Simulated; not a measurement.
**Ga₄CuAs₄ (slab): density, localisation and related maps**

Input file:

```
crystal:
  lattice:
    - [3.9999822066, 0.0, 0.0]
    - [-1.9999911033, 3.4640862056, 0.0]
    - [0.0, 0.0, 28.1580515867]
  atoms:
    - { symbol: As, position: [0.3333333333, 0.6666666667, 0.1420552835] }
    - { symbol: Ga, position: [0.6666666667, 0.3333333333, 0.171635251] }
    - { symbol: As, position: [0.6666666667, 0.3333333333, 0.2592233464] }
    - { symbol: Ga, position: [0.3333333333, 0.6666666667, 0.2888033139] }
    - { symbol: As, position: [0.3333333333, 0.6666666667, 0.3778379586] }
    - { symbol: Ga, position: [0.6666666667, 0.3333333333, 0.4059998582] }
    - { symbol: As, position: [0.6666666667, 0.3333333333, 0.4969956223] }
    - { symbol: Ga, position: [0.3333333333, 0.6666666667, 0.5241148004] }
    - { symbol: Cu, position: [0.5, 1.0, 0.6342076451], spin: 1.0 }
basis:
  ecutwfc: 420
kpoints:
  mp_grid: { grid: [9, 9, 1] }
hamiltonian:
  xc: pbe
  pseudopotentials: { kind: paw, paw: { folder: soft_1 } }
  dispersion: d3bj
scf:
  occupations: { method: gaussian, width: 0.05 }
output:
  forces: true
  eigenvalues: true
  populations: true
  write_density: true
  write_potential: true
  elf: true
  volumetric_format: npy
magnetization:
  spin_polarized: true
efield:
  axis: 3
  dipole_correction: true
  ramp_width: 0.04
```

Launched as:

```sh
dft run input.yaml --threads 4 --pin off --max-ram 12288MiB --backend cpu --events-out ev --progress --plain --runs-dir out
```

A point of a scan over the structure, not its minimum; not relaxed (largest force 0.9 eV/Å); PAW files of the earlier set (soft_1); spin-polarised.

Level of theory: DFT PBE+D3(BJ), scalar-relativistic, plane waves, PAW.

Core electrons are frozen (PAW), and the valence fields are smoothed inside the atomic spheres.

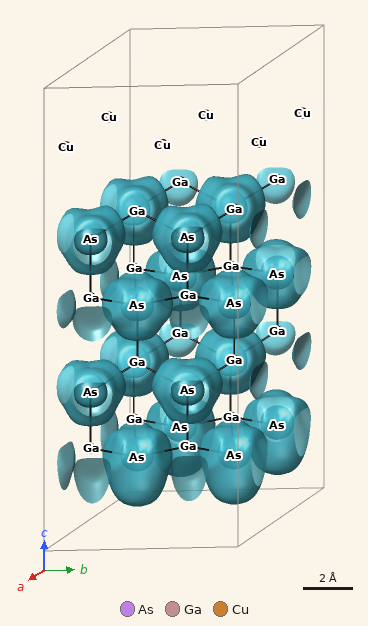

Figure 1. Isosurface of the electron localisation function at 0.55 (cyan), seen slightly off an axis. Core shells and regions of very low density are left out. Sticks mark near contacts.

Q: Where are the electrons localised?

A: The surface consists of four regions on As in which the atom's valence shell and bonds are merged, counted in one cell of 9 atoms. Counts are for one cell; the picture repeats the cell along the surface. Along the contacts the grid gives the following. Ga–As (2.43 Å): the ELF peaks at about 0.80 between the atoms. Ga–Cu (3.31 Å): the ELF is about 0.40 at the midpoint.

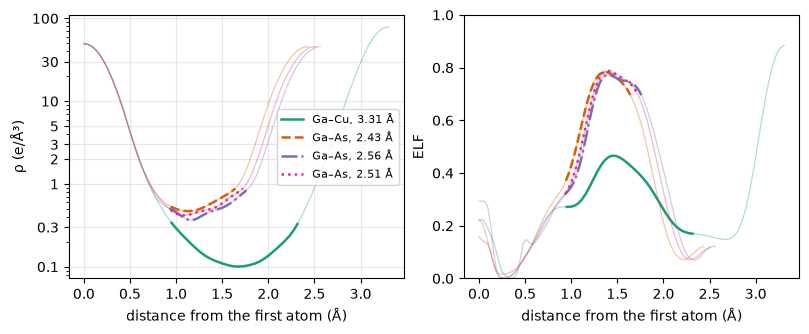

Figure 2. Valence charge density (pseudo) and ELF along straight lines between neighbouring atoms. Thin, pale parts lie inside the atomic spheres.

Q: What can be read from the curves?

A: Ga–Cu (3.31 Å): the density is about 0.1 e/Å³ at the midpoint; the ELF is about 0.40 at the midpoint.
Ga–As (2.43 Å): ρ is about 0.48 e/Å³ halfway; the ELF peaks at about 0.80 between the atoms.
Ga–As (2.56 Å): the density is about 0.41 e/Å³ at the midpoint, with its minimum of 0.37 e/Å³ about 1.2 Å from Ga; the ELF peaks at about 0.75 between the atoms.
Ga–As (2.51 Å): ρ is about 0.46 e/Å³ halfway, with its minimum of 0.42 e/Å³ about 1.1 Å from Ga; the ELF peaks at about 0.80 between the atoms.

Q: Does the calculation give a band gap?

A: It is metallic or semimetallic at this level of theory: no gap opens.

The PBE+D3(BJ) single point behind this (9 atoms in its input) needed 2.2 min on 4 threads of Arm Neoverse V1, with a peak memory of 1.6 GiB. The host was shared, and the program was a development build.
